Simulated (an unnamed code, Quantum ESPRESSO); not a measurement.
# AlP (F-43m): phonons by linear response, part 2 of 4

How does AlP (F-43m) vibrate, and is this structure a minimum?

Quantum ESPRESSO 7.5; DFT PBE, scalar-relativistic, plane waves, GBRV ultrasoft pseudopotentials.

So far. Step 2 (A first look): A gap of 1.6 eV opens on this mesh, so the crystal is taken as an insulator; the start stands at 2.7 GPa. Step 4 (Self-consistent run for the response): The cell stands at 0.004 GPa, close enough for phonons. The relaxed cell has a = 5.505 Å (conventional setting).

The database entry behind the starting cell differs from later determinations by our own check (0.1 to 0.3 % short, probably kX units), so it need not match the best structure at ambient conditions.

## (5) Linear response on the mesh

Linear response treats each wavevector in the unit cell, with no supercell; the 4×4×4 mesh fixes the range of the force constants to be had.

The input, ph.in:

```
phonons
 &inputph
    prefix='x',
    outdir='./tmp',
    fildyn='x.dyn',
    tr2_ph=1.0d-18,
    epsil=.true.,
    ldisp=.true.,
    nq1=4,
    nq2=4,
    nq3=4,
 /
```

Launch:

```
OMP_NUM_THREADS=1 mpirun -n 4 ph.x -nk 4 -in ph.in > ph.out
```

Numbers of over 12 decimals in the logs are rounded to 6 here.

What it wrote:

```text
[banners, grids, parts of the stress and lines that vanish by symmetry left out]
[banner, memory and clock lines left out]
Program PHONON v.7.5

[...]
Exchange-correlation= PBE
                           (   1   4   3   4   0   0   0)
[...]
(   8 q-points):
[...]
kinetic-energy cut-off    =      40.0000  Ry
     charge density cut-off    =     240.0000  Ry
     convergence threshold     =      1.0E-18
[...]
Exchange-correlation= PBE
                           (   1   4   3   4   0   0   0)
[...]
q = (   0.0000000   0.0000000   0.0000000 )
     25 Sym.Ops. (with q -> -q+G )
     G cutoff =  658.0059  (  17573 G-vectors)     FFT grid: ( 40, 40, 40)
     G cutoff =  438.6706  (   9577 G-vectors)  smooth grid: ( 30, 30, 30)
     number of k points=    29
[...]
Mode symmetry, T_d (-43m)  point group:
[...]
Dielectric constant
[...]
End of electric fields calculation
          Dielectric constant in cartesian axis
          (       8.372449814      -0.000000000       0.000000000 )
          (      -0.000000000       8.372449814       0.000000000 )
          (       0.000000000       0.000000000       8.372449814 )
          Effective charges (d Force / dE) in cartesian axis without acoustic sum rule applied (asr)
           atom    1  Al    Mean Z*:        2.23500
      Ex  (        2.23500       -0.00000        0.00000 )
      Ey  (       -0.00000        2.23500        0.00000 )
      Ez  (        0.00000       -0.00000        2.23500 )
           atom    2  P     Mean Z*:       -2.27876
      Ex  (       -2.27876       -0.00000        0.00000 )
      Ey  (        0.00000       -2.27876       -0.00000 )
      Ez  (        0.00000        0.00000       -2.27876 )
          Effective charges Sum: Mean:       -0.04376
[...]
Effective charges (d Force / dE) in cartesian axis with asr applied:
           atom    1  Al    Mean Z*:        2.25688
[...]
atom    2  P     Mean Z*:       -2.25688
[...]
Representation #   1 modes #   1   2   3
[...]
End of self-consistent calculation
     Convergence has been achieved
     Representation #   2 modes #   4   5   6
[...]
End of self-consistent calculation
     Convergence has been achieved
[...]
Dielectric constant in cartesian axis
          (       8.372449814      -0.000000000       0.000000000 )
          (      -0.000000000       8.372449814       0.000000000 )
          (       0.000000000       0.000000000       8.372449814 )
          Effective charges (d Force / dE) in cartesian axis without acoustic sum rule applied (asr)
           atom    1  Al    Mean Z*:        2.23500
      Ex  (        2.23500       -0.00000        0.00000 )
      Ey  (       -0.00000        2.23500        0.00000 )
      Ez  (        0.00000       -0.00000        2.23500 )
           atom    2  P     Mean Z*:       -2.27876
      Ex  (       -2.27876       -0.00000        0.00000 )
      Ey  (        0.00000       -2.27876       -0.00000 )
      Ez  (        0.00000        0.00000       -2.27876 )
          Effective charges Sum: Mean:       -0.04376
[...]
Effective charges (d Force / dE) in cartesian axis with asr applied:
           atom    1  Al    Mean Z*:        2.25688
[...]
atom    2  P     Mean Z*:       -2.25688
[...]
Effective charges (d P / du) in cartesian axis
[...]
q = (    0.000000000   0.000000000   0.000000000 )
[...]
freq (    1) =      -0.108190 [THz] =      -3.608837 [cm-1]
     freq (    2) =      -0.108190 [THz] =      -3.608837 [cm-1]
     freq (    3) =      -0.108190 [THz] =      -3.608837 [cm-1]
     freq (    4) =      12.801219 [THz] =     427.002712 [cm-1]
     freq (    5) =      12.801219 [THz] =     427.002712 [cm-1]
     freq (    6) =      12.801219 [THz] =     427.002712 [cm-1]
[...]
Mode symmetry, T_d (-43m)  point group:
     freq (   1-   3) =         -3.6  [cm-1]   --> T_2  G_15 P_4   I+R
     freq (   4-   6) =        427.0  [cm-1]   --> T_2  G_15 P_4   I+R
[...]
Mode symmetry, C_3v (3m)   point group:
[...]
Representation #   1 mode #   1
[...]
End of self-consistent calculation
     Convergence has been achieved
     Representation #   2 mode #   2
[...]
End of self-consistent calculation
     Convergence has been achieved
     Representation #   3 modes #   3   4
[...]
Convergence has been achieved
     Representation #   4 modes #   5   6
[...]
Convergence has been achieved
[...]
q = (   -0.250000000   0.250000000  -0.250000000 )
[...]
freq (    1) =       2.588304 [THz] =      86.336523 [cm-1]
     freq (    2) =       2.588304 [THz] =      86.336523 [cm-1]
     freq (    3) =       6.226127 [THz] =     207.681228 [cm-1]
     freq (    4) =      12.497528 [THz] =     416.872648 [cm-1]
     freq (    5) =      12.497528 [THz] =     416.872648 [cm-1]
     freq (    6) =      13.591718 [THz] =     453.370899 [cm-1]
[...]
Mode symmetry, C_3v (3m)   point group:
     freq (   1-   2) =         86.3  [cm-1]   --> E    L_3
     freq (   3-   3) =        207.7  [cm-1]   --> A_1  L_1
     freq (   4-   5) =        416.9  [cm-1]   --> E    L_3
     freq (   6-   6) =        453.4  [cm-1]   --> A_1  L_1
[...]
Mode symmetry, C_3v (3m)   point group:
[...]
Representation #   1 mode #   1
[...]
Convergence has been achieved
     Representation #   2 mode #   2
[...]
Convergence has been achieved
     Representation #   3 modes #   3   4
[...]
Convergence has been achieved
     Representation #   4 modes #   5   6
[...]
Convergence has been achieved
[...]
q = (    0.500000000  -0.500000000   0.500000000 )
[...]
freq (    1) =       3.225339 [THz] =     107.585737 [cm-1]
     freq (    2) =       3.225339 [THz] =     107.585737 [cm-1]
[...]
Mode symmetry, C_3v (3m)   point group:
     freq (   1-   2) =        107.6  [cm-1]   --> E    L_3
     freq (   3-   3) =        333.6  [cm-1]   --> A_1  L_1
     freq (   4-   4) =        389.6  [cm-1]   --> A_1  L_1
     freq (   5-   6) =        412.7  [cm-1]   --> E    L_3
[...]
Mode symmetry, C_2v (mm2)  point group:
[...]
Convergence has been achieved
[...]
Convergence has been achieved
[...]
Convergence has been achieved
[...]
Convergence has been achieved
[...]
q = (    0.000000000   0.500000000   0.000000000 )
[...]
Mode symmetry, C_2v (mm2)  point group:
     freq (   1-   1) =        119.2  [cm-1]   --> B_1  D_3  S_3
     freq (   2-   2) =        119.2  [cm-1]   --> B_2  D_4  S_4
     freq (   3-   3) =        212.6  [cm-1]   --> A_1  D_1  S_1
     freq (   4-   4) =        406.3  [cm-1]   --> B_1  D_3  S_3
     freq (   5-   5) =        406.3  [cm-1]   --> B_2  D_4  S_4
     freq (   6-   6) =        460.3  [cm-1]   --> A_1  D_1  S_1
[...]
Mode symmetry, C_s (m)     point group:
[...]
q = (    0.750000000  -0.250000000   0.750000000 )
[...]
Mode symmetry, C_s (m)     point group:
     freq (   1-   1) =        135.8  [cm-1]   --> A''
     freq (   2-   2) =        180.1  [cm-1]   --> A'
     freq (   3-   3) =        293.1  [cm-1]   --> A'
     freq (   4-   4) =        386.5  [cm-1]   --> A'
     freq (   5-   5) =        401.4  [cm-1]   --> A''
     freq (   6-   6) =        420.4  [cm-1]   --> A'
[...]
Mode symmetry, C_s (m)     point group:
[...]
q = (    0.500000000   0.000000000   0.500000000 )
[...]
Mode symmetry, C_s (m)     point group:
     freq (   1-   1) =        125.0  [cm-1]   --> A''
     freq (   2-   2) =        178.0  [cm-1]   --> A'
     freq (   3-   3) =        262.0  [cm-1]   --> A'
     freq (   4-   4) =        389.9  [cm-1]   --> A'
     freq (   5-   5) =        405.5  [cm-1]   --> A''
     freq (   6-   6) =        429.5  [cm-1]   --> A'
[...]
Mode symmetry, D_2d (-42m) point group:
[...]
Representation #   3 modes #   3   4
[...]
Convergence has been achieved
     Representation #   4 modes #   5   6
[...]
Convergence has been achieved
[...]
q = (    0.000000000  -1.000000000   0.000000000 )
[...]
freq (    5) =      11.914409 [THz] =     397.421889 [cm-1]
     freq (    6) =      12.085345 [THz] =     403.123727 [cm-1]
[...]
Mode symmetry, D_2d (-42m) point group:
     freq (   1-   2) =        145.1  [cm-1]   --> E    X_5  W_3
     freq (   3-   3) =        346.5  [cm-1]   --> A_1  X_1  W_1
     freq (   4-   5) =        397.4  [cm-1]   --> E    X_5  W_3
     freq (   6-   6) =        403.1  [cm-1]   --> B_2  X_3  W_2
[...]
Mode symmetry, S_4 (-4)    point group:
[...]
Convergence has been achieved
[...]
Convergence has been achieved
[...]
Convergence has been achieved
[...]
Convergence has been achieved
     Representation #   5 mode #   5
[...]
End of self-consistent calculation
     Convergence has been achieved
     Representation #   6 mode #   6
[...]
End of self-consistent calculation
     Convergence has been achieved
[...]
q = (   -0.500000000  -1.000000000   0.000000000 )
[...]
freq (    1) =       5.256975 [THz] =     175.353813 [cm-1]
     freq (    2) =       5.862754 [THz] =     195.560411 [cm-1]
     freq (    3) =       9.469600 [THz] =     315.871854 [cm-1]
     freq (    4) =      10.475869 [THz] =     349.437367 [cm-1]
     freq (    5) =      12.005523 [THz] =     400.461147 [cm-1]
     freq (    6) =      12.453178 [THz] =     415.393304 [cm-1]
[...]
Mode symmetry, S_4 (-4)    point group:
     freq (   1-   1) =        175.4  [cm-1]   --> B    W_3
     freq (   2-   2) =        195.6  [cm-1]   --> E*   W_2
     freq (   3-   3) =        315.9  [cm-1]   --> A    W_1
     freq (   4-   4) =        349.4  [cm-1]   --> E    W_4
     freq (   5-   5) =        400.5  [cm-1]   --> E*   W_2
     freq (   6-   6) =        415.4  [cm-1]   --> B    W_3
```

Numbers from this step:

- miss of the charge sum rule: 0.04376 e
- largest acoustic frequency at the zone centre before the sum rule: -3.61 cm⁻¹
- highest optical zone-centre mode (no LO-TO term): 427 cm⁻¹
- lowest optical zone-centre mode: 427 cm⁻¹
- mean high-frequency dielectric constant: 8.372
- largest Born charge in size (third of the trace): 2.279 e
- lowest mode on the q mesh (acoustic ones at the zone centre apart): 86.34 cm⁻¹

Frequencies (cm⁻¹) at each irreducible wavevector; negative means imaginary. Frequencies by wavevector:

```
  q (fractions)  star  mode 1  mode 2  mode 3  mode 4  mode 5  mode 6
          0 0 0     1   -3.61   -3.61   -3.61     427     427     427
       0 0 0.25     8   86.34   86.34   207.7   416.9   416.9   453.4
       0 0 -0.5     4   107.6   107.6   333.6   389.6   412.6   412.6
    0 0.25 0.25     6   119.2   119.2   212.6   406.3   406.3   460.3
    0 0.25 -0.5    24   135.8   180.1   293.1   386.5   401.4   420.4
   0 0.25 -0.25    12     125     178     262   389.9   405.5   429.5
    0 -0.5 -0.5     3   145.1   145.1   346.6   397.4   397.4   403.1
0.25 -0.5 -0.25     6   175.3   195.6   315.9   349.4   400.5   415.4
```

Optical modes; normalised displacements of the dynamical-matrix file. Modes at Γ, with each element's share of the kinetic energy:

```
mode  frequency (cm⁻¹)  symmetry  Al %  P %
   1             427.0        T2    53   47
   2             427.0        T2    53   47
   3             427.0        T2    53   47
```

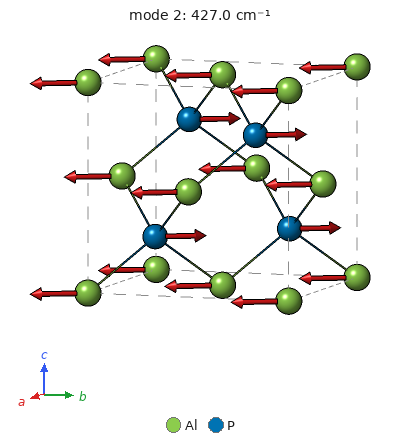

Displacement patterns of mode 2 at Γ; arrows are exaggerated. Bonds to atoms that aren't drawn are left out. Some periodic images of atoms are drawn too.

Born charge (rows field, columns displacement), before the sum rule (e), principal values of the symmetric part by kind of site:

```
atom  atoms with these values    low  middle   high   mean
 Al1                        1   2.23    2.23   2.23   2.23
  P2                        1  -2.28   -2.28  -2.28  -2.28
```

In full for P2:

```
-2.28  0.00  0.00
 0.00 -2.28  0.00
 0.00  0.00 -2.28
```

High-frequency dielectric tensor:

```
8.37 0.00 0.00
0.00 8.37 0.00
0.00 0.00 8.37
```

The acoustic modes at Γ come out as far as 3.6 cm⁻¹ from zero, where they should vanish, a small numerical error; the Born charges miss their sum rule by 0.044 e, which is fair.

## (6) Force constants in real space

The dynamical matrices of the mesh are Fourier-transformed to force constants in real space, after the long-range dipole part is taken out.

The input, q2r.in:

```
 &input
    fildyn='x.dyn',
    zasr='simple',
    flfrc='x.fc',
 /
```

Launch:

```
q2r.x < q2r.in > q2r.out
```

What it wrote:

```text
[banners, grids, parts of the stress and lines that vanish by symmetry left out]
[banner, memory and clock lines left out]
Program Q2R v.7.5

  reading grid info from file x.dyn0

  reading force constants from file x.dyn1
 macroscopic fields = T
   8.37245  -0.00000   0.00000
  -0.00000   8.37245   0.00000
[...]
na=            1
[...]
na=            2
[...]
0.00000  -2.27876  -0.00000
   0.00000   0.00000  -2.27876
  alpha Ewald:    2.741691
  nqs=            1
 q=   0.00000000  0.00000000  0.00000000
  reading force constants from file x.dyn2
  alpha Ewald:    2.741691
  nqs=            8
 q=  -0.25000000  0.25000000 -0.25000000
[...]
reading force constants from file x.dyn7
  alpha Ewald:    2.741691
  nqs=            3
[...]
reading force constants from file x.dyn8
  alpha Ewald:    2.741691
  nqs=            6
[...]
q=   0.00000000 -0.50000000 -1.00000000
 q=   0.00000000  0.50000000 -1.00000000

      q-space grid ok, #points =   64

      fft-check success (sum of imaginary terms < 10^-12)
```

## (7) Interpolated phonon bands

From the force constants any wavevector is cheap; points of the mesh come back as solved, but for the sum rule and, in polar crystals, the LO-TO term at Γ; the rest is interpolation.

The input, matdyn.in:

```
 &input
    asr='simple',
    flfrc='x.fc',
    flfrq='x.freq',
    flvec='x.modes',
    q_in_band_form=.true.,
    q_in_cryst_coord=.true.,
 /
8
  0.0000000   0.0000000   0.0000000  12  ! GAMMA
  0.0000000   0.5000000   0.5000000  12  ! X
  0.0000000   0.6250000   0.3750000   1  ! U
 -0.3750000   0.3750000  -0.0000000  12  ! K
  0.0000000   0.0000000   0.0000000  12  ! GAMMA
  0.0000000   0.5000000  -0.0000000  12  ! L
 -0.2500000   0.5000000   0.2500000  12  ! W
  0.0000000   0.5000000   0.5000000   1  ! X
```

Launch:

```
matdyn.x -in matdyn.in > matdyn.out
```

What it wrote:

```text
[banner, memory and clock lines left out]
Program MATDYN v.7.5

 mass for atomic type   1 not given; uses mass from file x.fc
 mass for atomic type   2 not given; uses mass from file x.fc
```

This step gave:

```
lowest frequency on the path : 0 cm⁻¹
```

Matdyn.x, sum rule simple. The phonon branches at the labelled points (cm⁻¹):

```
    point  branch 1  branch 2  branch 3  branch 4  branch 5  branch 6
        Γ         0         0         0       427       427       482
        X       145       145       346       397       397       403
        U       146       191       322       364       398       418
jump to K       146       191       322       364       398       418
        Γ         0         0         0       427       427       482
        L       108       108       334       390       413       413
        W       175       196       316       350       400       415
        X       145       145       346       397       397       403
```

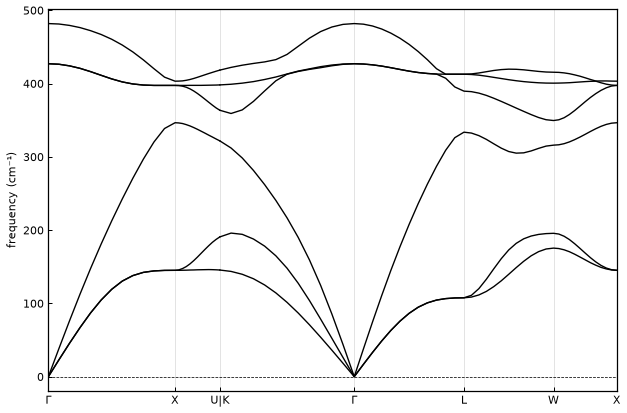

Phonon branches along the path.

All branches are real along the path.

## (8) Sums over the zone

Sums over the zone need many more wavevectors than were solved, so the interpolation is sampled on a dense mesh.

The input, matdyn.in:

```
 &input
    asr='simple',
    flfrc='x.fc',
    dos=.true.,
    fldos='x.dos',
    nk1=14,
    nk2=14,
    nk3=14,
    deltaE=1.0,
 /
```

Launch:

```
matdyn.x -in matdyn.in > matdyn.out
```

What it wrote:

```text
[banner, memory and clock lines left out]
Program MATDYN v.7.5

 mass for atomic type   1 not given; uses mass from file x.fc
 mass for atomic type   2 not given; uses mass from file x.fc
```

Numbers from this step:

| Quantity | Value |
| --- | --- |
| share of modes beyond 3i cm⁻¹ on the dense interpolated mesh | 0 |
| zero-point energy per atom | 55.2 meV |
| heat capacity at 300 K | 20.73 J/(mol atoms K) |
| vibrational entropy at 300 K | 21.30 J/(mol atoms K) |

The phonon density of states has structure finer than the step of the table below, so its rows give means over 25 cm⁻¹, whole bins alone (the curve runs from 0 to 480 cm⁻¹). Peaks (cm⁻¹: height): total 147.0: 0.0357, 306.0: 0.0223, 402.0: 0.104, 420.0: 0.0919; Al 147.0: 0.0187, 402.0: 0.0529, 420.0: 0.0435; P 147.0: 0.0170, 306.0: 0.0162, 402.0: 0.0510, 420.0: 0.0484.

Tetrahedra. The phonon density of states by wavenumber; means over each step; values in 1/cm⁻¹/cell:

```
wavenumber (cm⁻¹)    total       Al        P
               25   2.0e-4   9.4e-5   1.1e-4
               50  0.00110   5.2e-4   5.8e-4
               75  0.00311  0.00148  0.00163
              100  0.00912  0.00441  0.00471
              125   0.0206   0.0102   0.0104
              150   0.0271   0.0142   0.0129
              175   0.0175  0.00942  0.00804
              200  0.00614  0.00321  0.00294
              225  0.00281  0.00120  0.00162
              250  0.00429  0.00175  0.00253
              275  0.00692  0.00261  0.00430
              300   0.0152  0.00444   0.0108
              325  0.00575   9.6e-4  0.00479
              350  0.00247  0.00192   5.5e-4
              375   0.0152   0.0107  0.00458
              400   0.0524   0.0276   0.0248
              425   0.0415   0.0205   0.0209
              450  0.00648  0.00362  0.00286
```

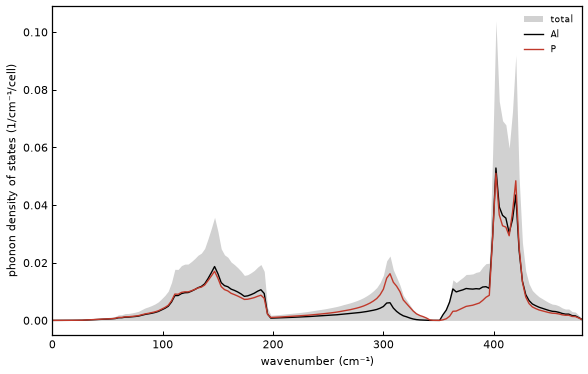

Phonon density of states against wavenumber.

Harmonic thermodynamic functions per atom, summed over the density of states scaled to three modes an atom; melting is ignored. Thermodynamic functions:

```
T (K)  F_vib (meV/atom)  S (J/mol-atom/K)  C_V (J/mol-atom/K)
    0              55.2                 0                   0
   50             55.07             1.024               2.818
  100             53.63             4.745               8.534
  200             44.12             13.59                  17
  300              25.9              21.3               20.73
  400              0.49             27.52               22.41
  500            -30.76             32.62               23.27
  600            -66.86             36.91               23.76
  700            -107.1              40.6               24.06
  800            -150.9             43.83               24.27
  900            -197.8             46.69               24.41
 1000            -247.6             49.27                24.5
```

At 300 K the heat capacity has reached 83 % of the Dulong-Petit value.

## (9) Modes with the sum rule

A rigid shift of the crystal must cost nothing, but grids and finite bases break this; the acoustic sum rule is imposed before the matrix is diagonalised again. With Born charges the intensities follow, and the static dielectric tensor.

The input, dynmat.in:

```
 &input
    fildyn='x.dyn1',
    asr='simple',
    lperm=.true.,
 /
```

Launch:

```
dynmat.x -in dynmat.in > dynmat.out
```

What it wrote:

```text
[banner, memory and clock lines left out]
Program DYNMAT v.7.5

     Reading Dynamical Matrix from file x.dyn1
     ...Force constants read
     ...epsilon and Z* read
     A direction for q was not specified:TO-LO splitting will be absent

     Polarizability (A^3 units)
     multiply by 0.289228 for Clausius-Mossotti correction
        24.474439   -0.000000    0.000000
        -0.000000   24.474439    0.000000
         0.000000    0.000000   24.474439

     IR activities are in (D/A)^2/amu units

# mode   [cm-1]    [THz]      IR
    1     -0.00   -0.0000    0.0000
    2     -0.00   -0.0000    0.0000
    3     -0.00   -0.0000    0.0000
    4    427.02   12.8018    8.1492
    5    427.02   12.8018    8.1492
    6    427.02   12.8018    8.1492

Electronic dielectric permittivity tensor (relative, adimensional)
         8.372450   -0.000000    0.000000
        -0.000000    8.372450    0.000000
         0.000000    0.000000    8.372450

 ... with zone-center polar mode contributions
        10.657319    0.000000    0.000000
         0.000000   10.657319    0.000000
         0.000000    0.000000   10.657319
```

Numbers from this step:

```
highest optical zone-centre mode (no LO-TO term) : 427.0 cm⁻¹
lowest optical zone-centre mode                  : 427.0 cm⁻¹
mean static dielectric constant                  : 10.66
```

Zone-centre frequencies as printed; negative means imaginary. Modes:

```
mode  frequency (cm⁻¹)
   1                 0
   2                 0
   3                 0
   4               427
   5               427
   6               427
```

Degenerate modes summed, no LO-TO term. Lines of the infrared spectrum (strongest = 100):

```
position (cm⁻¹)  lines merged  label  IR intensity, relative
            427             3     T2                     100
```

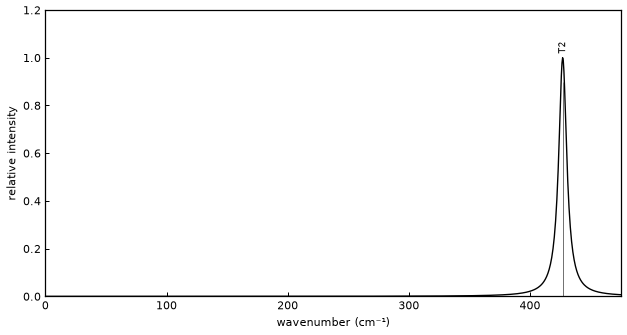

The infrared spectrum, broadened with Lorentzians of width 8 cm⁻¹; bars mark the lines.

Static dielectric tensor (ions relaxed, fixed cell):

```
10.66  0.00  0.00
 0.00 10.66  0.00
 0.00  0.00 10.66
```

The rule moves no optical mode by more than 0.1 cm⁻¹.

(Part 2 of 4 ends here.)

[Host names and launcher messages were left out of these logs when they were recorded.]

[Logs are printed without paths, hosts, clocks, repeated set-up lines and the standing remarks that a program may print on its own settings, such as how far it seeks lower states.]

[Hosts, paths, dates, database ids (printed as entryN), source tags and the programs' standing remarks are cut or masked in the printed files.]
